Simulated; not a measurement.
**O: single-point calculation**

The run: single-point calculation of O (P2/c, 4 atoms in the cell). Method and program: DFT PBEsol, scalar-relativistic, plane waves, PAW, no spin polarisation.

The structure derives from a Materials Project entry. Figures and captions count atoms from 1; the log counts them from 0 in places.

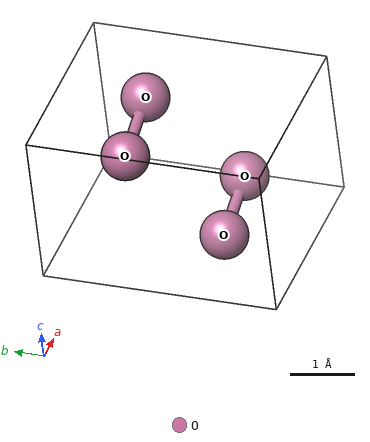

Figure 1. The structure (ball-and-stick view of the cell of the calculation, seen at an oblique angle).

### Input file
```yaml
crystal:
  lattice:
    - [3.8922577202, 0.0, 0.0]
    - [0.0, 3.789457, 0.0]
    - [-0.9966562331, 0.0, 2.9534146937]
  atoms:
    - { symbol: O, position: [0.332966, 0.694123, 0.681295] }
    - { symbol: O, position: [0.667034, 0.694123, 0.818705] }
    - { symbol: O, position: [0.667034, 0.305877, 0.318705] }
    - { symbol: O, position: [0.332966, 0.305877, 0.181295] }
basis:
  ecutwfc: 420
  fft_grid_basis: typed
kpoints:
  mp_grid: { grid: [8, 8, 10] }
hamiltonian:
  xc: pbesol
  pseudopotentials: { kind: paw }
scf:
  occupations: { method: gaussian, width: 0.05 }
output:
  forces: true
  stress: true
  eigenvalues: true
  bader: true
  write_density: true
  volumetric_format: npy
```

Run as:
```bash
dft run input.yaml --threads 1 --pin off --max-ram 2560MiB --backend cpu --events-out ev --progress --plain --runs-dir out
```

### What the program printed
```
Engine: dft, aarch64-unknown-linux-gnu
Pseudopotentials: kind: paw
Pseudopotential: O, paw, valence charge 6, recommended cutoff 420 eV (normal), O.paw
Functional definition: PBEsol
  exchange = pbesol_x
  correlation = pbesol_c
Crystal: 4 atoms, lattice volume = 43.562 Å³
Basis set: ecut = 420 eV, 857 PW (Γ), exchange–correlation on 54×54×48 points (8 copies of the dense FFT grid, shifted against one another)
Bands: 16, of which v1, the nominal top of the filled ones, is band 12 counted from 1 (11 counted from 0)
Symmetry: 4 space group operations
Space group: P2/c (ITA 13), of the structure as read, at distance tolerance 3.5e-5 Å
k-points: 210 of 640
Non-local potential: O, projectors of the file, l = 0: 2, l = 1: 2, l = 2: 1
PAW form: soft (Blöchl's): semilocal exchange-correlation on the pseudo side does not see the compensation charge
PAW frozen core: O, regenerated for the run's functional, and the local potential with it (the file was generated under x = pbe(κ = 0.804, μ = 0.2195149727645171), c = pbe(β = 0.06672455060314922))
PAW one-centre angular grid: O, 110 points (default); XC on 64 Gauss nodes
Initial density: superposition of atomic densities (neutral atoms: chi_scale 0, normalization atom), corrected by the library's trained network
Initial wavefunctions: pseudopotential atomic-orbital guess
Functional: x = pbesol(κ = 0.804, μ = 0.12345679012345678), c = pbesol(β = 0.046)
SCF iter   1: F=—  HF=-2233.524141 eV  |F-HF|=—  |Δ(HF+E_count)|=         —  Δρ=2.34e-2  dr2=1.01e-1  ethr=1.77e-3  ⟨swp⟩=5.0  Hψ=15105  notcnv=0
preconditioner: auto → none  [insulator: Δε(μ)=0.473 eV  Ē_g=15.505 eV  σ=0.050 eV  W_gap=1.00  n_scr=12 (ndim 8)  ℏωp=27.6 eV  f_vac=0.074  D(μ)=0.00/eV (n_scr^D=0)  ε∞_Penn≈4.2]
SCF iter   2: F=—  HF=-2233.492697 eV  |F-HF|=—  |Δ(HF+E_count)|=   3.14e-2  Δρ=6.46e-3  dr2=6.50e-3  ethr=4.22e-4  ⟨swp⟩=2.9  Hψ=8237  notcnv=0
SCF iter   3: F=—  HF=-2233.492354 eV  |F-HF|=—  |Δ(HF+E_count)|=   3.43e-4  Δρ=1.96e-3  dr2=5.33e-4  ethr=2.71e-5  ⟨swp⟩=2.0  Hψ=5433  notcnv=0
SCF iter   4: F=—  HF=-2233.492514 eV  |F-HF|=—  |Δ(HF+E_count)|=   1.60e-4  Δρ=2.13e-4  dr2=8.34e-6  ethr=2.22e-6  ⟨swp⟩=2.1  Hψ=5896  notcnv=0
SCF iter   5: F=—  HF=-2233.492533 eV  |F-HF|=—  |Δ(HF+E_count)|=   1.88e-5  Δρ=4.89e-5  dr2=3.40e-7  ethr=3.47e-8  ⟨swp⟩=2.1  Hψ=5108  notcnv=0
SCF iter   6: F=-2233.492533 eV  HF=-2233.492533 eV  |F-HF|=4.03e-9  |Δ(HF+E_count)|=   6.42e-7  Δρ=4.18e-6  dr2=2.49e-9  ethr=4.17e-10  ⟨swp⟩=5.1  Hψ=13890  notcnv=0
SCF 1 converged in 6 iterations: F = -2233.492533 eV  dr2 = 2.49e-9
  greatest PAW one-centre occupation: 0.886 electrons in one spin orbital (limit 2), on the O atom at site 3 (counted from 0), in its partial waves of l = 0
```

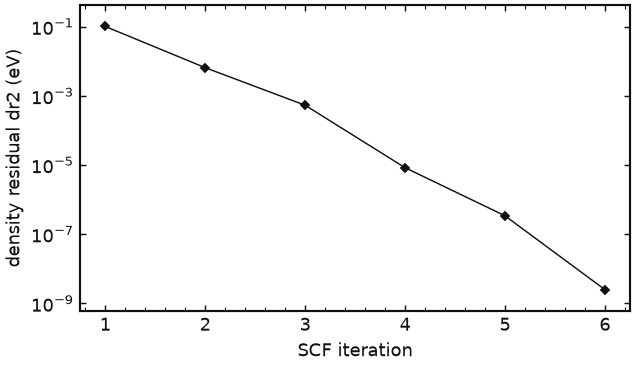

Figure 2. Convergence of the self-consistent field: density residual dr2 against the SCF iteration. The residual falls at every step.

```
SCF converged after 6 iterations
Free energy (F): -2233.492533 eV
Harris-Foulkes:  -2233.492533 eV  (|F-HF|=4.03e-9)
Internal energy: -2233.492533 eV  (E = F + TS)
E sigma→0 (E₀):  -2233.492533 eV
Fermi energy:    2.669641 eV
--- Per-component energies (eV) ---
  E_band       = -181.371229
  E_kinetic    = 682.267773
  E_local      = -1702.352646  (includes V_loc(G=0)·N_el)
  E_nonlocal   = 193.722279
  E_hartree    = 572.863358
  E_xc         = -284.156353
  E_vxc        = -364.066979  (∫ρ·V_xc dr)
  E_paw        = -604.047690  (= ΣΔE_a)
  E_vpaw       = -136.677413  (= ΣTr[D̂ρ^β])
  E_aug_tail   = 0.008999  (compensation charges beyond the density's cutoff)
  E_ewald      = -1091.939405
  E_core_change = 0.141152  (= ΣΔE_core)
  E_smearing   = -0.000000  (= −TS)
  E_closure    = 0.000000  (closes the sum)
  Σ components = -2233.492533   (vs F -2233.492533, Δ=0.00e0)
--- Forces (eV/Å), atoms counted from 1 ---
  atom   1  O      1.65299299    -0.27159356     0.66334110
  atom   2  O     -1.65299299    -0.27159356    -0.66334110
  atom   3  O     -1.65299299     0.27159356    -0.66334110
  atom   4  O      1.65299299     0.27159356     0.66334110
  max |Σ_I F_I| component: 1.11e-16 eV/Å
--- Stress (GPa, compression-positive) ---
      -10.536774       0.000000      -4.495731
        0.000000       0.365881       0.000000
       -4.495732       0.000000      -3.639956
  P = ⅓ Tr σ = -4.6036 GPa (-46.036 kbar)
--- Band table (eV; the first three rows and the last of 210) ---
  k-point 0: bands = ["-24.3619", "-22.5656", "-12.0202", "-9.9767", "-6.3219", "-5.3804", "-4.9841", "-3.9366", "-2.0135", "-1.9488", "1.5727", "1.7834", "4.0849", "4.1514", "11.9254", "12.9864"]
  k-point 1: bands = ["-24.3147", "-22.6038", "-11.9838", "-10.0402", "-6.2743", "-5.3201", "-5.0803", "-3.9418", "-2.0472", "-2.0065", "1.5442", "1.7879", "4.0879", "4.0949", "12.0587", "12.9998"]
  k-point 2: bands = ["-24.1782", "-22.7171", "-11.8743", "-10.2205", "-6.1507", "-5.3012", "-5.1498", "-3.9724", "-2.2857", "-2.0290", "1.4903", "1.7919", "3.9554", "4.0754", "12.2127", "12.7962"]
  k-point 209: bands = ["-23.3793", "-23.3793", "-11.3347", "-11.3347", "-6.3231", "-6.3231", "-4.1240", "-4.1240", "-1.5664", "-1.5664", "0.7042", "0.7042", "4.5511", "4.5511", "11.6369", "11.6369"]
--- Bader charges: 4 sites ---
  site symbol  charge [e]  shift [e]
     0      O      0.0000     0.0000
     1      O      0.0000     0.0000
     2      O      0.0000     0.0000
     3      O      0.0000     0.0000
  estimated error of the sums over rays = 4.9e-5 e
```

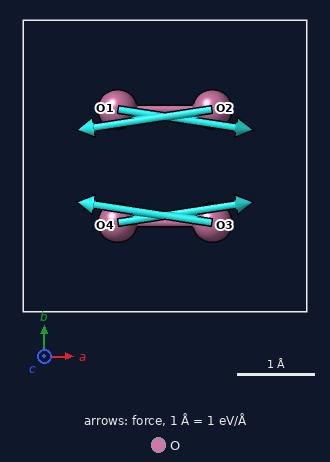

Figure 3. Forces on the atoms as teal arrows (ball-and-stick view of the cell of the calculation, along the c axis; atoms are numbered from 1 in the order of the input). The largest act on all 4 O atoms (1.80 eV/Å). The geometry is not a stationary point of this energy.

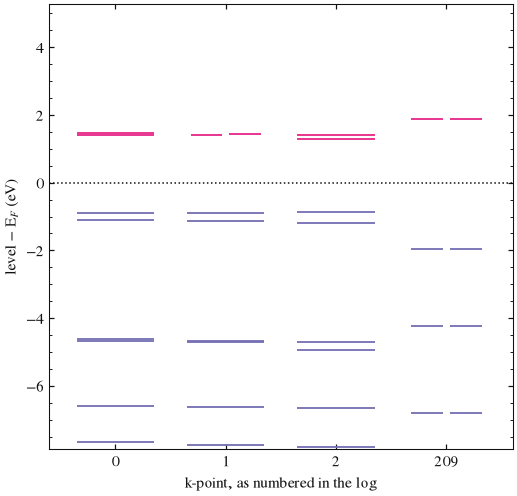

Figure 4. Kohn–Sham levels near the Fermi level (dotted) at the few k-points that the log prints; levels within 0.02 eV of each other stand side by side. Among these points the highest filled and lowest empty levels are 2.16 eV apart; the gap on the full mesh, 0.46 eV, has an edge at a point that isn't printed.

### Results in brief

- outcome: converged
- space group (tolerance 0.01 Å): P2/c (13)
- electrons treated: 24
- free energy: −2233.4925 eV
- Fermi energy: 2.670 eV
- gap on the k-point mesh: 0.46 eV
- pressure: −4.60 GPa
- largest force (length of the vector): 1.802 eV/Å
- hardware: 1 thread of Arm Neoverse N1, 98 GiB of memory available, shared host
- wall time: 59 s
- peak memory: 0.36 GiB
